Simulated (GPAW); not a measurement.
# Loss function of LiH

LiH (space group Fm3̄m, No. 225), a = 4.074 Å. The run used LDA in GPAW, in the random-phase approximation with local fields, on a mesh of 16 × 16 × 16 k-points, with Lorentzian lines of 0.30 eV full width, widened afterwards by a Gaussian of 0.60 eV to dampen the ripples of the k-mesh.

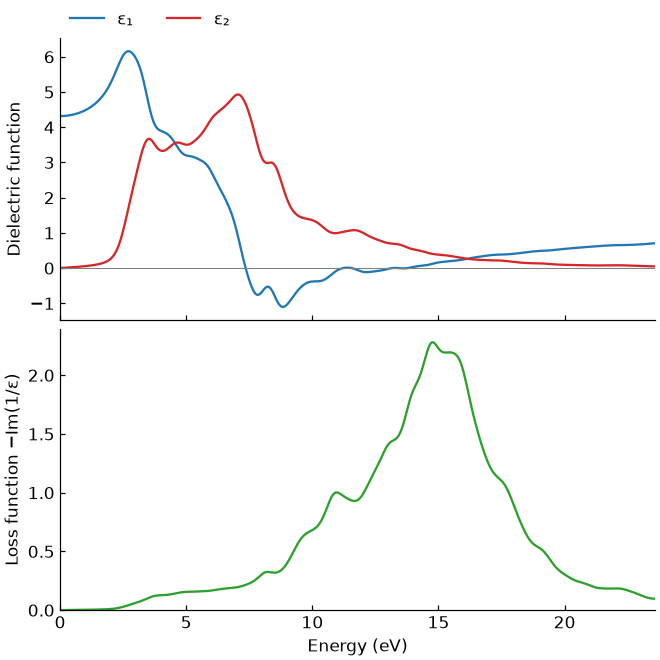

Of all losses up to 28 eV, where the spectrum ends, a fast electron suffers those of about 14.8 eV most readily: there the loss function peaks. At the peak ε₁ is 0.12 and ε₂ 0.40. As many free electrons as the outer s and p shells hold (2 in a cell of 16.9 Å³) would oscillate at 12.8 eV, 2.0 eV below the peak. A smaller peak lies at 11.0 eV.

All this is for vanishing momentum transfer.

Unless a measurement is named, the values are calculated.

Measured cost of this study's runs, whether or not they are used above (GPAW, LDA, LiH, 2 atoms, cutoff 450 eV), all on 1 thread of Arm Neoverse V2, shared host:

| run | k-mesh | local-field cutoff | wall time |
| --- | --- | --- | --- |
| SCF | 9×9×9 | – | 2 s |
| states at fixed density | 16×16×16 | – | 11 s |
| dielectric function | 16×16×16 | 80 eV | 2.3 s |

Each time is that of one step. Some steps read the files of earlier runs, which need not all be listed here.
